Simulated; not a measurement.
**Run report: TaO$_{2}$, single-point calculation**

TaO$_{2}$ (6 atoms in the cell), computed with DFT PBEsol, scalar-relativistic, plane waves, PAW, no spin polarisation.

The structure derives from a Materials Project entry.

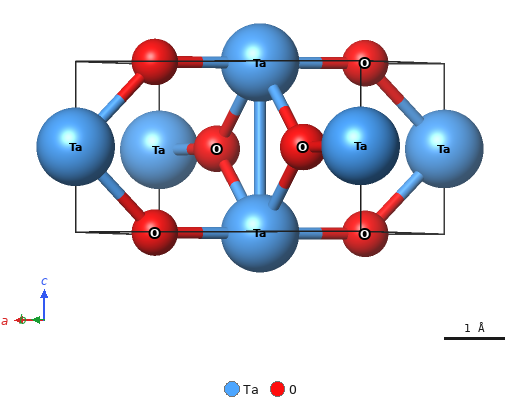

Fig. 1: The input geometry (ball-and-stick view of the cell of the calculation, seen at an oblique angle). An atom can appear more than once, as a periodic image. Near neighbours in the periodic cell (some may lie outside the picture): Ta has 6 O at 2.02 to 2.09 Å and 2 Ta at 2.88 Å; O has 3 Ta at 2.02 to 2.09 Å.

## Input
```yaml
crystal:
  lattice:
    - [5.007146, 0.0, 0.0]
    - [0.0, 5.007146, 0.0]
    - [0.0, 0.0, 2.876101]
  atoms:
    - { symbol: Ta, position: [0.0, 0.0, 0.5] }
    - { symbol: Ta, position: [0.5, 0.5, 0.0] }
    - { symbol: O, position: [0.714724, 0.285276, 0.5] }
    - { symbol: O, position: [0.285276, 0.714724, 0.5] }
    - { symbol: O, position: [0.214724, 0.214724, 0.0] }
    - { symbol: O, position: [0.785276, 0.785276, 0.0] }
basis:
  ecutwfc: 420
kpoints:
  mp_grid: { grid: [4, 4, 6] }
hamiltonian:
  xc: pbesol
scf:
  occupations: { method: gaussian, width: 0.1 }
output:
  forces: true
  stress: true
  eigenvalues: true
```

Launched with:
```bash
dft run input.yaml --threads 2 --pin off --max-ram 5120MiB --backend cpu --events-out ev --progress --plain --runs-dir out
```

## What the program printed
```
Engine: dft, aarch64-unknown-linux-gnu
Pseudopotentials: kind: paw
Pseudopotential: Ta, paw, valence charge 13, recommended cutoff 420 eV (normal), Ta.paw
Pseudopotential: O, paw, valence charge 6, recommended cutoff 420 eV (normal), O.paw
Functional definition: PBEsol
  exchange = pbesol_x
  correlation = pbesol_c
Crystal: 6 atoms, lattice volume = 72.108 Å³
Basis set: ecut = 420 eV, 1413 PW (Γ), exchange–correlation on 72×72×40 points (8 copies of the dense FFT grid, shifted against one another)
Bands: 31, of which v1, the nominal top of the filled ones, is band 25 counted from 1 (24 counted from 0)
Symmetry: 16 space group operations
Space group: P42/mnm (ITA 136), of the structure as read, at distance tolerance 4.2e-5 Å
k-points: 24 of 96
Non-local potential: Ta, projectors of the file, l = 0: 3, l = 1: 2, l = 2: 2, l = 3: 1
Non-local potential: O, projectors of the file, l = 0: 2, l = 1: 2, l = 2: 1
PAW form: soft (Blöchl's): semilocal exchange-correlation on the pseudo side does not see the compensation charge
PAW frozen core: Ta, regenerated for the run's functional, and the local potential with it (the file was generated under x = pbe(κ = 0.804, μ = 0.2195149727645171), c = pbe(β = 0.06672455060314922))
PAW frozen core: O, regenerated for the run's functional, and the local potential with it (the file was generated under x = pbe(κ = 0.804, μ = 0.2195149727645171), c = pbe(β = 0.06672455060314922))
PAW one-centre angular grid: Ta, 590 points (default); XC on 64 Gauss nodes
PAW one-centre angular grid: O, 110 points (default); XC on 64 Gauss nodes
Initial density: superposition of atomic densities (neutral atoms: chi_scale 0, normalization atom), corrected by the library's trained network
Initial wavefunctions: pseudopotential atomic-orbital guess
Functional: x = pbesol(κ = 0.804, μ = 0.12345679012345678), c = pbesol(β = 0.046)
SCF iter   1: F=—  HF=-21861.960551 eV  |F-HF|=—  |Δ(HF+E_count)|=         —  Δρ=1.67e-2  dr2=1.59e-1  ethr=1.77e-3  ⟨swp⟩=5.4  Hψ=3141  notcnv=0  defer=2
preconditioner: auto → LDOS  [metal: Δε(μ)=0.098 eV  Ē_g=11.057 eV  σ=0.100 eV  W_gap=0.49  n_scr=22 (ndim 8)  ℏωp=25.5 eV  f_vac=0.040  D(μ)=3.53/eV (n_scr^D=38)  β→1.0]
SCF iter   2: F=—  HF=-21861.941267 eV  |F-HF|=—  |Δ(HF+E_count)|=   1.93e-2  Δρ=1.24e-2  dr2=6.51e-2  ethr=3.18e-4  ⟨swp⟩=2.0  Hψ=1451  notcnv=0  defer=26
SCF iter   3: F=—  HF=-21861.923999 eV  |F-HF|=—  |Δ(HF+E_count)|=   1.73e-2  Δρ=9.36e-4  dr2=5.55e-4  ethr=1.30e-4  ⟨swp⟩=2.0  Hψ=1228  notcnv=0  defer=26
SCF iter   4: F=—  HF=-21861.923941 eV  |F-HF|=—  |Δ(HF+E_count)|=   5.77e-5  Δρ=2.09e-4  dr2=3.00e-5  ethr=1.11e-6  ⟨swp⟩=2.0  Hψ=1016  notcnv=0  defer=26
SCF iter   5: F=—  HF=-21861.923889 eV  |F-HF|=—  |Δ(HF+E_count)|=   5.28e-5  Δρ=5.30e-5  dr2=1.00e-6  ethr=6.01e-8  ⟨swp⟩=2.4  Hψ=1188  notcnv=0  defer=26
SCF iter   6: F=-21861.923889 eV  HF=-21861.923889 eV  |F-HF|=1.05e-8  |Δ(HF+E_count)|=   6.16e-7  Δρ=1.08e-5  dr2=4.85e-8  ethr=2.00e-10  ⟨swp⟩=9.9  Hψ=3641  notcnv=0
SCF 1 converged in 6 iterations: F = -21861.923889 eV  dr2 = 4.85e-8
  greatest PAW one-centre occupation: 1.000 electrons in one spin orbital (limit 2), on the Ta atom at site 1 (counted from 0), in its partial waves of l = 0
```

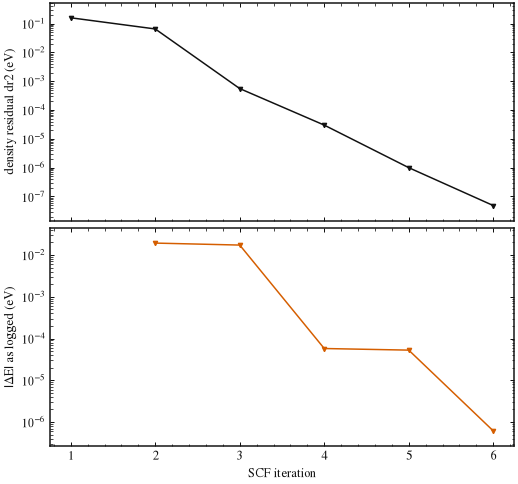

Fig. 2: Convergence of the self-consistent field: density residual dr2 and size of the energy change against the SCF iteration. The residual falls at every step.

```
SCF converged after 6 iterations
Free energy (F): -21861.923889 eV
Harris-Foulkes:  -21861.923889 eV  (|F-HF|=1.05e-8)
Internal energy: -21861.906496 eV  (E = F + TS)
E sigma→0 (E₀):  -21861.915193 eV
Entropy (-TS):   -0.017393 eV (-2.899 meV/atom)
Fermi energy:    13.083124 eV
--- Per-component energies (eV) ---
  E_band       = -359.335631
  E_kinetic    = 1426.469127
  E_local      = -2876.420349  (includes V_loc(G=0)·N_el)
  E_nonlocal   = 226.275793
  E_hartree    = 1007.639026
  E_xc         = -722.579584
  E_vxc        = -777.918412  (∫ρ·V_xc dr)
  E_paw        = -17154.476749  (= ΣΔE_a)
  E_vpaw       = -373.027520  (= ΣTr[D̂ρ^β])
  E_aug_tail   = 0.010333  (compensation charges beyond the density's cutoff)
  E_ewald      = -3769.392539
  E_core_change = 0.568445  (= ΣΔE_core)
  E_smearing   = -0.017393  (= −TS)
  E_closure    = 0.000000  (closes the sum)
  Σ components = -21861.923889   (vs F -21861.923889, Δ=0.00e0)
--- Forces (eV/Å), atoms counted from 1 ---
  atom   1  Ta     0.00000000    -0.00000000     0.00000000
  atom   2  Ta     0.00000000     0.00000000     0.00000000
  atom   3  O     -0.04357365     0.04357365     0.00000000
  atom   4  O      0.04357365    -0.04357365     0.00000000
  atom   5  O     -0.04357365    -0.04357365     0.00000000
  atom   6  O      0.04357365     0.04357365     0.00000000
  max |Σ_I F_I| component: 2.08e-17 eV/Å
--- Stress (GPa, compression-positive) ---
       -7.836566       0.000000       0.000000
        0.000000      -7.836566       0.000000
        0.000000       0.000000      -8.001034
  P = ⅓ Tr σ = -7.8914 GPa (-78.914 kbar)
--- Band table (eV; the first three rows and the last of 24) ---
  k-point 0: bands = ["-56.4879", "-56.4833", "-23.3014", "-23.3014", "-22.9697", "-22.9697", "-22.5917", "-22.5647", "-7.8607", "-6.9715", "-6.0263", "-6.0263", "3.8184", "4.4018", "5.0777", "7.1653", "7.1653", "7.5593", "7.5593", "8.7884", "9.2352", "9.2352", "9.5072", "10.0114", "11.3940", "11.7697", "13.5291", "14.8376", "14.8376", "15.8681", "17.0384"]
  k-point 1: bands = ["-56.4752", "-56.4712", "-23.2742", "-23.2742", "-22.9316", "-22.9316", "-22.8211", "-22.7997", "-7.5551", "-6.7723", "-6.1592", "-6.1592", "4.4091", "4.8209", "5.4241", "6.3072", "6.3072", "7.6786", "8.2748", "8.2748", "8.3511", "8.8377", "8.8377", "9.8760", "12.4101", "12.7220", "13.4923", "14.4232", "14.4232", "16.8304", "17.0200"]
  k-point 2: bands = ["-56.4495", "-56.4472", "-23.2551", "-23.2447", "-23.2210", "-23.2210", "-22.8520", "-22.8520", "-6.8945", "-6.4364", "-6.4364", "-6.4230", "5.4797", "5.5766", "5.9073", "5.9073", "6.1323", "6.4036", "6.7966", "7.5739", "7.5739", "8.7085", "8.7085", "9.1571", "13.7672", "14.2419", "14.2419", "14.7675", "15.1543", "15.8635", "18.4366"]
  k-point 23: bands = ["-56.4359", "-56.4359", "-23.4582", "-23.4582", "-23.1961", "-23.1961", "-22.8114", "-22.8114", "-6.6279", "-6.6279", "-6.3407", "-6.3407", "5.4047", "5.4047", "5.5626", "5.5626", "6.4169", "6.4169", "6.6326", "6.6326", "8.5796", "8.5796", "9.3339", "9.3339", "13.7579", "13.7579", "14.2052", "14.2052", "17.3122", "17.3122", "19.0801"]
```

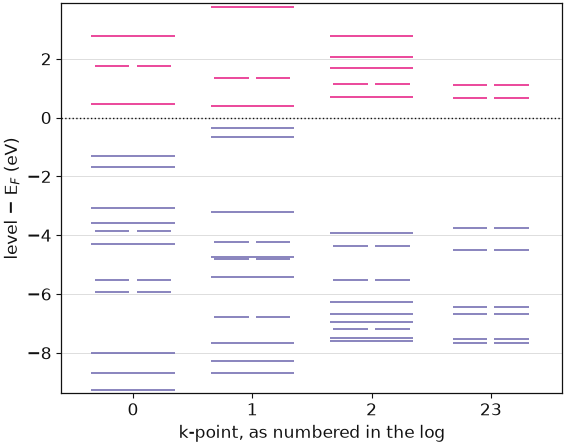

Fig. 3: Kohn–Sham levels near the Fermi level (dotted) at the few k-points that the log prints; levels within 0.02 eV of each other stand side by side. The system is metallic on the full mesh.

## Summary

- outcome: converged
- space group (tolerance 0.01 Å): P4₂/mnm (136)
- electrons treated: 50
- free energy: −21861.9239 eV
- Fermi energy: 13.083 eV
- gap on the k-point mesh: none (metallic)
- pressure: −7.89 GPa
- largest force (length of the vector): 0.062 eV/Å
- hardware: 2 threads of Arm Neoverse V2, 24 GiB of memory available, shared host
- wall time: 1.5 s (CPU time 2.8 s)
- peak memory: 0.34 GiB

## Remarks

Spin–orbit coupling is left out, which matters for Ta. The cell is under a tension of 7.9 GPa at this level, so it is not at its equilibrium volume.
